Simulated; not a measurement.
# Single-point calculation of FeAgO$_{2}$

- system: FeAgO$_{2}$ (C2/m, 8 atoms in the cell)
- method: DFT PBE+U, scalar-relativistic, plane waves, PAW, Ueff = 4 eV on Fe d, spin-polarised

The structure derives from an entry of the Crystallography Open Database. Figures and captions count atoms from 1; the log counts them from 0 in places.

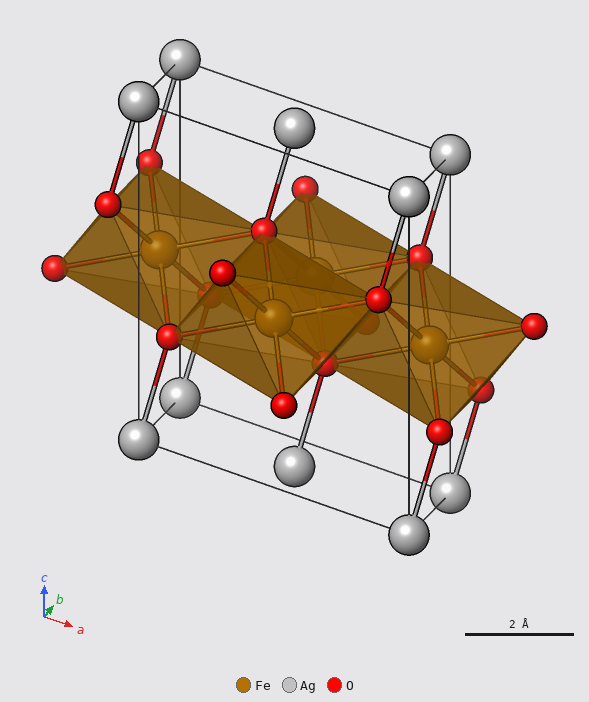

Fig. 1: The structure as given in the input (polyhedral view of the cell of the calculation, seen slightly off an axis; polyhedra are completed across the faces of the cell).

### The input
```yaml
crystal:
  lattice:
    - [-4.6617596182, -2.6914681705, 0.0024148793]
    - [1.54141959, -2.6698170456, 0.0]
    - [1.5514705441, 0.8957419362, 6.2468747032]
  atoms:
    - { symbol: Fe, position: [0.5, 0.0, 1.5], spin: 4.32 }
    - { symbol: Ag, position: [0.0, 0.0, 0.0] }
    - { symbol: O, position: [0.1132280555, 0.0, 0.3362897701] }
    - { symbol: O, position: [0.8867719445, 0.0, 2.6637102299] }
    - { symbol: Fe, position: [1.0, 0.5, 1.5], spin: -4.32 }
    - { symbol: Ag, position: [0.5, 0.5, 0.0] }
    - { symbol: O, position: [0.6132280554, 0.5, 0.3362897705] }
    - { symbol: O, position: [1.3867719446, 0.5, 2.6637102295] }
basis:
  ecutwfc: 420
  ecutrho_ratio: 4
kpoints:
  mp_grid: { grid: [6, 8, 4] }
hamiltonian:
  xc: pbe
  hubbard: { sites: [{ species: Fe, l: d, u_eff: 4.0 }] }
scf:
  occupations: { method: gaussian, width: 0.05 }
  lower_state_search: "off"
output:
  forces: true
  stress: true
  eigenvalues: true
  populations: true
  hubbard: { sites: [{ species: Fe, l: d }] }
  eigenstates:
    kpoints:
      - [0.0, -0.109375, 0.0]
      - [-0.014838842, -0.104468509, 0.004938484]
      - [0.014838842, -0.114281491, -0.004938484]
      - [-0.008567209, -0.117873292, 0.002851235]
      - [0.008567209, -0.100876708, -0.002851235]
      - [7.687e-06, -0.109375, 0.01988442]
      - [-7.687e-06, -0.109375, -0.01988442]
      - [-0.016550577, -0.111914787, 0.005508163]
      - [0.016550577, -0.106835213, -0.005508163]
      - [-0.01048721, -0.105905587, 0.017552444]
      - [0.01048721, -0.112844413, -0.017552444]
      - [-0.006052496, -0.1153842, 0.016076536]
      - [0.006052496, -0.1033658, -0.016076536]
      - [-0.013509052, -0.111448727, 0.015977672]
      - [0.013509052, -0.107301273, -0.015977672]
      - [0.0, 0.0, 0.0]
      - [-0.014838842, 0.004906491, 0.004938484]
      - [0.014838842, -0.004906491, -0.004938484]
      - [-0.008567209, -0.008498292, 0.002851235]
      - [0.008567209, 0.008498292, -0.002851235]
      - [7.687e-06, 0.0, 0.01988442]
      - [-7.687e-06, 0.0, -0.01988442]
      - [-0.016550577, -0.002539787, 0.005508163]
      - [0.016550577, 0.002539787, -0.005508163]
      - [-0.01048721, 0.003469413, 0.017552444]
      - [0.01048721, -0.003469413, -0.017552444]
      - [-0.006052496, -0.0060092, 0.016076536]
      - [0.006052496, 0.0060092, -0.016076536]
      - [-0.013509052, -0.002073727, 0.015977672]
      - [0.013509052, 0.002073727, -0.015977672]
    e_range: [-2.647276, 2.647276]
magnetization:
  spin_polarized: true
checkpoint:
  read: start.run
  write: ck
  compress: false
  write_wavefunctions: false
  write_every: 100000
```

Run on 4 threads of Arm Neoverse V1, 24 GiB of memory available, shared host.

Launch command:
```bash
dft run input.yaml --threads 4 --pin off --max-ram 10240MiB --backend cpu --events-out ev --progress --plain --runs-dir out
```

### The program's output
```
Fe: projections on atomic orbitals take those of the free atom [Ne] 3s2 3p6 3d6 4s2, of charge +0.00 (hamiltonian.pseudopotentials.projection_atoms); the dataset's partial waves leave at most 1.1e-6 of an orbital's norm unspanned inside its sphere
Ag: projections on atomic orbitals take those of the free atom [Ar 3d10] 4s2 4p6 4d10 5s1, of charge +0.00 (hamiltonian.pseudopotentials.projection_atoms); the dataset's partial waves leave at most 1.2e-5 of an orbital's norm unspanned inside its sphere
O: projections on atomic orbitals take those of the free atom [He] 2s2 2p4, of charge +0.00 (hamiltonian.pseudopotentials.projection_atoms); the dataset's partial waves leave at most 1.9e-8 of an orbital's norm unspanned inside its sphere
Engine: dft, aarch64-unknown-linux-gnu
Pseudopotentials: kind: paw
Pseudopotential: Fe, paw, valence charge 16, recommended cutoff 420 eV (normal), Fe.paw
Pseudopotential: Ag, paw, valence charge 19, recommended cutoff 420 eV (normal), Ag.paw
Pseudopotential: O, paw, valence charge 6, recommended cutoff 420 eV (normal), O.paw
Functional definition: PBE
  parameter kappa = 0.804
  parameter beta = 0.06672455060314922
  exchange = pbe_x(kappa = kappa, mu = beta*pi^2/3)
  correlation = pbe_c(beta = beta)
Crystal: 8 atoms, lattice volume = 103.679 Å³
Basis set: ecut = 420 eV, 2001 PW (Γ), exchange–correlation on 72×48×90 points (8 copies of the dense FFT grid, shifted against one another)
Bands: 62, of which v1, the nominal top of the filled ones, is band 47 counted from 1 (46 counted from 0)
Symmetry: 4 space group operations
Space group: P2/m (ITA 10), of the structure as read, at distance tolerance 4.7e-5 Å
Magnetic group: BNS 10.49 (UNI 56), of the structure as read, at distance tolerance 4.7e-5 Å
k-points: 70 of 192
Non-local potential: Fe, projectors of the file, l = 0: 3, l = 1: 2, l = 2: 3, l = 3: 1
Non-local potential: Ag, projectors of the file, l = 0: 3, l = 1: 2, l = 2: 2, l = 3: 1
Non-local potential: O, projectors of the file, l = 0: 2, l = 1: 2, l = 2: 1
PAW form: soft (Blöchl's): semilocal exchange-correlation on the pseudo side does not see the compensation charge
PAW one-centre angular grid: Fe, 590 points (default); XC on 64 Gauss nodes
PAW one-centre angular grid: Ag, 590 points (default); XC on 64 Gauss nodes
PAW one-centre angular grid: O, 110 points (default); XC on 64 Gauss nodes
Initial density: read from a saved state, or passed on in memory by an earlier SCF of this step, an earlier step, the calling program or the single point that the run made first
Starting moments: Σ|m| = 8.64 μB on 2 of 8 sites; this step starts from the density that it was given
Initial wavefunctions: pseudopotential atomic-orbital guess
Functional: x = pbe(κ = 0.804, μ = 0.2195149727645171), c = pbe(β = 0.06672455060314922)
the translation (0.5, 0.5, 0) carries every atom to within crystal.symmetry.tolerance of an atom of its element with the starting moment reversed, but both spin channels are solved: the run starts from a saved state that isn't shown to keep it, or this solve from the single point that its walk made first
iter 1 solved again at ethr=1.37e-7 eV; its pass at ethr=3.10e-3 eV (dr2=1.29e-4 eV) is discarded
SCF iter   1: F=—  HF=-26405.305739 eV  |F-HF|=—  |Δ(HF+E_count)|=         —  Δρ=2.03e-7 (↑2.01e-7 ↓2.03e-7)  dr2=9.55e-11  dr2_m=1.36e-11  M=0.000 μB ∫|m|=9.013 μB  β_m=0.30  ethr=1.37e-7  ⟨swp⟩=3.0  Hψ=51605  notcnv=0
eigensolver tolerance schedule: the retry pair's looser diagonalisation over-reported the residual by 1352414.98 of it (diagonalisation noise at an unbounded share of the residual, at the tolerance the schedule requests for it); recorded, not acted on — ethr = c·dr2/N_el stays at c = 1.0e-1
preconditioner: auto → Resta (q_TF=auto, 2.684 Å⁻¹)  ε∞=6.8  [insulator: Δε(μ)=1.148 eV  Ē_g=11.938 eV  σ=0.050 eV  W_gap=1.00  n_scr=32 (ndim 8)  ℏωp=28.7 eV  f_vac=0.026  D(μ)=0.00/eV (n_scr^D=0)  ε∞_Penn≈6.8]
spin=Collinear: Resta preconditioning applied to the charge; magnetization (m = ρ↑ − ρ↓) channel mixes plain (no charge-response kernel on spin).
SCF iter   2: F=—  HF=-26405.305739 eV  |F-HF|=—  |Δ(HF+E_count)|=   4.36e-7  Δρ=9.47e-8 (↑9.45e-8 ↓9.47e-8)  dr2=1.58e-11  dr2_m=2.13e-12  M=0.000 μB ∫|m|=9.013 μB  β_m=0.30  ethr=1.00e-12  ⟨swp⟩=6.8  Hψ=30264  notcnv=0
SCF iter   3: F=-26405.305739 eV  HF=-26405.305739 eV  |F-HF|=3.64e-12  |Δ(HF+E_count)|=  1.46e-11  Δρ=7.16e-8 (↑7.11e-8 ↓7.16e-8)  dr2=5.35e-12  dr2_m=1.74e-12  M=0.000 μB ∫|m|=9.013 μB  ethr=1.00e-12  ⟨swp⟩=1.0  Hψ=17920  notcnv=0
SCF 1 converged in 3 iterations: F = -26405.305739 eV  dr2 = 5.35e-12
  greatest PAW one-centre occupation: 1.002 electrons in one spin orbital (limit 2), on the Fe atom at site 4 (counted from 0), in its partial waves of l = 1
NSCF: frozen V_eff on 30 k-points
SCF converged after 3 iterations
Magnetization: 0.0000 μB (47.0000 up, 47.0000 down)
Absolute magnetization: 9.0280 μB (∫|ρ↑−ρ↓|, with the PAW one-centre terms)
Spin contamination: 4.9024 ħ² per cell (⟨S²⟩ above its minimum at these occupations)
Per-site moments (μB) at R_I (Å): [(3.9299213861910802, 0.8490190322336626), (-0.0027139888983037, 0.8666811821914002), (-0.08818986486659404, 0.8490190329726685), (-0.0881898648665943, 0.8490190329726685), (-3.929921389129821, 0.8490190329726685), (0.0027139931607934637, 0.8666811832202941), (0.0881898671284832, 0.8490190322336626), (0.08818986712848352, 0.8490190322336626)]
Free energy (F): -26405.305739 eV
Harris-Foulkes:  -26405.305739 eV  (|F-HF|=3.64e-12)
Internal energy: -26405.305739 eV  (E = F + TS)
E sigma→0 (E₀):  -26405.305739 eV
Fermi energy:    11.473136 eV
--- Per-component energies (eV) ---
  E_band       = -1362.465364
  E_kinetic    = 2416.347701
  E_local      = -11838.648583  (includes V_loc(G=0)·N_el)
  E_nonlocal   = 805.992913
  E_hartree    = 4983.520446
  E_xc         = -889.897197
  E_vxc        = -1135.463577  (∫ρ·V_xc dr)
  E_hubbard    = 2.649032  (on-site DFT+U / exact-exchange correction)
  E_vhub       = -17.939821  (the Hubbard potential's part of the band-sum identity)
  E_paw        = -11169.250995  (= ΣΔE_a)
  E_vpaw       = -1559.805992  (= ΣTr[D̂ρ^β])
  E_aug_tail   = 0.011155  (compensation charges beyond the density's cutoff)
  E_ewald      = -10716.030211
  E_smearing   = -0.000000  (= −TS)
  E_closure    = 0.000000  (closes the sum)
  Σ components = -26405.305739   (vs F -26405.305739, Δ=0.00e0)
--- Forces (eV/Å), atoms counted from 1 ---
  atom   1  Fe     0.00000000     0.00000000     0.00000000
  atom   2  Ag     0.00000000     0.00000000    -0.00000000
  atom   3  O     -0.00072718    -0.00041984    -0.00120136
  atom   4  O      0.00072718     0.00041984     0.00120136
  atom   5  Fe     0.00000000     0.00000000    -0.00000000
  atom   6  Ag     0.00000000    -0.00000000     0.00000000
  atom   7  O     -0.00072721    -0.00041985    -0.00120142
  atom   8  O      0.00072721     0.00041985     0.00120142
  max |Σ_I F_I| component: 0.00e0 eV/Å
--- Stress (GPa, compression-positive) ---
        0.032456       0.019786      -0.003062
        0.019786       0.009609      -0.001768
       -0.003061      -0.001767      -0.037269
  P = ⅓ Tr σ = 0.0016 GPa (0.016 kbar)
--- Band table (eV; the first three rows and the last of 140) ---
  k-point 0 ↑: bands = ["-80.7019", "-79.9314", "-79.9272", "-75.7470", "-46.7237", "-46.6362", "-46.6123", "-43.4605", "-43.4547", "-43.4296", "-43.3909", "-43.3773", "-43.3757", "-41.8647", "-41.8003", "-41.7871", "-7.9105", "-6.8517", "-6.7591", "-6.4942", "2.9267", "3.2063", "3.3877", "3.7946", "4.1123", "5.2979", "5.4666", "6.0525", "6.2130", "6.5923", "6.7162", "7.0607", "7.5294", "7.5777", "7.8670", "7.8792", "7.8957", "7.9298", "8.1598", "8.2463", "8.6169", "8.6986", "9.1188", "9.1807", "9.2587", "10.4847", "10.8925", "12.0463", "12.3872", "12.7451", "12.9244", "13.5936", "13.6923", "14.0602", "16.7904", "17.5231", "18.2268", "19.5636", "21.4111", "22.1084", "22.8738", "23.8478"]
  k-point 1 ↑: bands = ["-80.7019", "-79.9314", "-79.9272", "-75.7470", "-46.7237", "-46.6362", "-46.6123", "-43.4605", "-43.4547", "-43.4296", "-43.3909", "-43.3773", "-43.3757", "-41.8647", "-41.8003", "-41.7871", "-7.8614", "-6.8641", "-6.7507", "-6.5656", "3.0249", "3.3081", "3.3963", "3.8361", "4.1153", "5.3491", "5.5019", "5.7198", "6.5173", "6.6469", "6.7707", "7.1210", "7.2211", "7.4861", "7.5291", "7.5769", "7.5778", "7.8558", "8.0621", "8.4903", "8.6586", "8.6985", "9.3193", "9.5285", "9.6974", "10.3357", "10.6966", "12.2571", "12.6447", "12.7270", "13.0919", "13.5642", "13.6298", "14.0430", "16.1293", "17.1798", "18.5576", "19.9175", "21.5411", "21.9851", "22.4852", "23.9976"]
  k-point 2 ↑: bands = ["-80.7019", "-79.9314", "-79.9272", "-75.7470", "-46.7237", "-46.6362", "-46.6123", "-43.4605", "-43.4547", "-43.4296", "-43.3909", "-43.3773", "-43.3757", "-41.8647", "-41.8003", "-41.7871", "-7.8063", "-6.8835", "-6.7309", "-6.6471", "3.1158", "3.4051", "3.4245", "3.8875", "4.1184", "5.0763", "5.9675", "6.1001", "6.1666", "6.5230", "6.6260", "6.7049", "7.1234", "7.4902", "7.5163", "7.5281", "7.5765", "7.6938", "7.7180", "8.5568", "8.6984", "8.9728", "9.7498", "9.7999", "9.9384", "10.1046", "10.4171", "12.2219", "12.7096", "12.7156", "13.5317", "13.5652", "13.9862", "14.0353", "15.1443", "16.8860", "18.9313", "20.1210", "21.7049", "21.9443", "22.2698", "23.5066"]
  k-point 69 ↓: bands = ["-80.7006", "-79.9281", "-79.9263", "-75.7453", "-46.7215", "-46.6345", "-46.6340", "-43.4552", "-43.4538", "-43.4340", "-43.4276", "-43.3934", "-43.3892", "-41.8616", "-41.8168", "-41.7971", "-6.9932", "-6.7905", "-6.7271", "-6.6321", "3.0518", "3.4642", "3.6464", "3.9674", "4.1139", "5.2998", "5.8543", "6.0271", "6.0699", "6.2174", "6.4604", "6.7299", "6.7349", "7.5538", "7.7137", "7.8659", "7.9171", "7.9410", "7.9768", "8.0362", "8.2942", "8.7068", "8.7085", "9.1239", "9.8742", "10.6931", "10.7468", "12.6370", "12.6440", "12.8145", "13.2698", "13.6198", "14.0896", "14.1148", "17.5694", "17.5915", "19.4929", "19.5207", "20.8018", "21.8960", "22.8915", "22.9714"]
Occupation matrices written to [file]
--- Löwdin populations: 8 sites ---
  site symbol       q [e]    m [muB]
     0     Fe     14.3823     4.0884
     1     Ag     18.4621    -0.0104
     2      O      6.9673    -0.1236
     3      O      6.9673    -0.1236
     4     Fe     14.3823    -4.0884
     5     Ag     18.4621     0.0104
     6      O      6.9673     0.1236
     7      O      6.9673     0.1236
  spilling = 0.004702 (of n_electrons = 94.000000)
--- Occupation matrices: 2 shells (run DFT+U table (all-electron-ortho-atomic); ε = 1.58e-4) ---
  Fe0 d_3D: site group C2h (2/m)
  Fe0 d_3D up     Tr n = 4.9745  λ = 0.991 0.992 0.997 0.997 0.998  [yz 0.51 Bg(1.00) | xz 0.44 Ag(1.00) | z2 0.88 Ag(1.00) | x2-y2 0.51 Bg(1.00) | xy 0.38 Ag(1.00)]
  Fe0 d_3D dn     Tr n = 0.8350  λ = 0.067 0.080 0.090 0.292 0.306  [z2 0.89 Ag(1.00) | xy 0.40 Ag(1.00) | x2-y2 0.46 Bg(1.00) | xz 0.45 Ag(1.00) | yz 0.46 Bg(1.00)]
  Fe4 d_3D: site group C2h (2/m)
  Fe4 d_3D up     Tr n = 0.8350  λ = 0.067 0.080 0.090 0.292 0.306  [z2 0.89 Ag(1.00) | xy 0.40 Ag(1.00) | x2-y2 0.46 Bg(1.00) | xz 0.45 Ag(1.00) | yz 0.46 Bg(1.00)]
  Fe4 d_3D dn     Tr n = 4.9745  λ = 0.991 0.992 0.997 0.997 0.998  [yz 0.51 Bg(1.00) | xz 0.44 Ag(1.00) | z2 0.88 Ag(1.00) | x2-y2 0.51 Bg(1.00) | xy 0.38 Ag(1.00)]
  Tr n, λ and their labels are of the run-group-symmetrised matrices; stabiliser: 8 of 16 elements of G0×{1,Θ} (closed), max defect 2.8e-9 at τ = 3.4e-5
```

### File populations.tsv
```
# site	symbol	l	j	q_up	q_dn
# orbitals = lowdin
# n_electrons = 94.000000
# spilling = 0.004702
# projection_atom_Fe: [Ne] 3s2 3p6 3d6 4s2
# projection_atom_Ag: [Ar 3d10] 4s2 4p6 4d10 5s1
# projection_atom_O: [He] 2s2 2p4
0	Fe	0_3S	-	0.995595	0.996130
0	Fe	0_4S	-	0.262546	0.244380
0	Fe	1_3P	-	2.998630	2.998956
0	Fe	2_3D	-	4.978614	0.907496
1	Ag	0_4S	-	0.997399	0.997407
1	Ag	0_5S	-	0.358198	0.368425
1	Ag	1_4P	-	2.998489	2.998594
1	Ag	2_4D	-	4.871756	4.871811
2	O	0_2S	-	0.920911	0.930107
2	O	1_2P	-	2.500923	2.615351
3	O	0_2S	-	0.920911	0.930107
3	O	1_2P	-	2.500923	2.615351
4	Fe	0_3S	-	0.996130	0.995595
4	Fe	0_4S	-	0.244380	0.262546
4	Fe	1_3P	-	2.998956	2.998630
4	Fe	2_3D	-	0.907496	4.978614
5	Ag	0_4S	-	0.997407	0.997399
5	Ag	0_5S	-	0.368425	0.358198
5	Ag	1_4P	-	2.998594	2.998489
5	Ag	2_4D	-	4.871811	4.871756
6	O	0_2S	-	0.930107	0.920911
6	O	1_2P	-	2.615351	2.500923
7	O	0_2S	-	0.930107	0.920911
7	O	1_2P	-	2.615351	2.500923
```

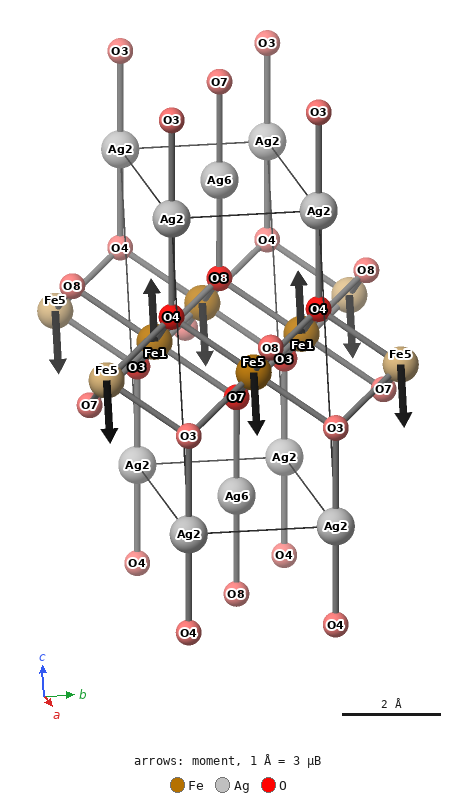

Fig. 2: Magnetic moments of the sites as black arrows (ball-and-stick view of the cell of the calculation, seen slightly off an axis; neighbours outside the cell are drawn fainter; atoms are numbered from 1 in the order of the input); small moments hardly show. The run is collinear, so the axis drawn is arbitrary. Site moments: Fe5 (−3.93 μB); Fe1 (3.93 μB); O7, O8 (0.09 μB); O3, O4 (−0.09 μB). They are counted near the atoms and needn't add up to the moment of the cell.

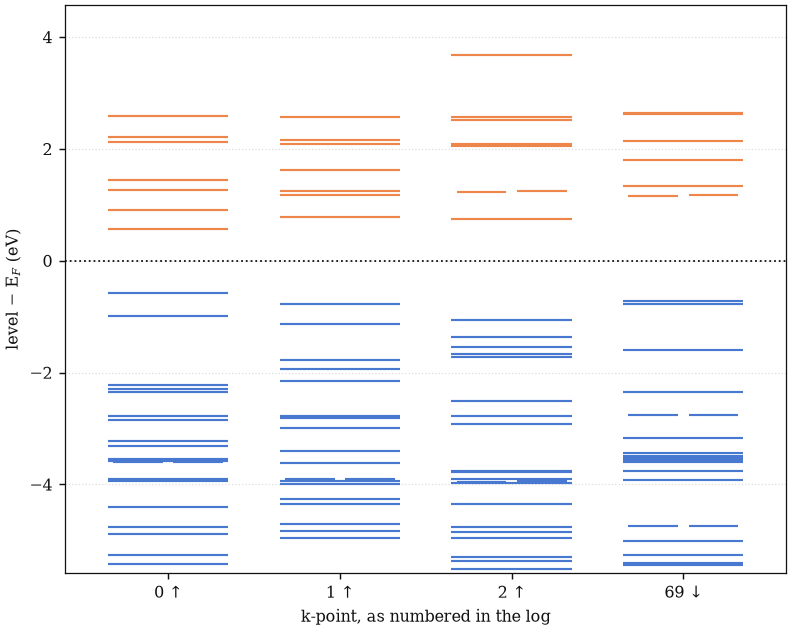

Fig. 3: Kohn–Sham levels near the Fermi level (dotted) at the few k-points that the log prints; levels within 0.02 eV of each other stand side by side. Among these points the highest filled and lowest empty levels are 1.15 eV apart, which is the gap on the mesh.

### Summary

```tsv
quantity	value
outcome	converged
space group (tolerance 0.01 Å)	C2/m (12)
electrons treated	94
free energy	−26405.3057 eV
Fermi energy	11.473 eV
gap on the k-point mesh	1.15 eV
net moment of the cell	0.00 μB
integrated absolute moment	9.03 μB
pressure	0.00 GPa
largest force (length of the vector)	0.001 eV/Å
wall time	23 s (CPU time 88 s)
peak memory	1.1 GiB
```

The program warns: the state was not tested for a lower one.
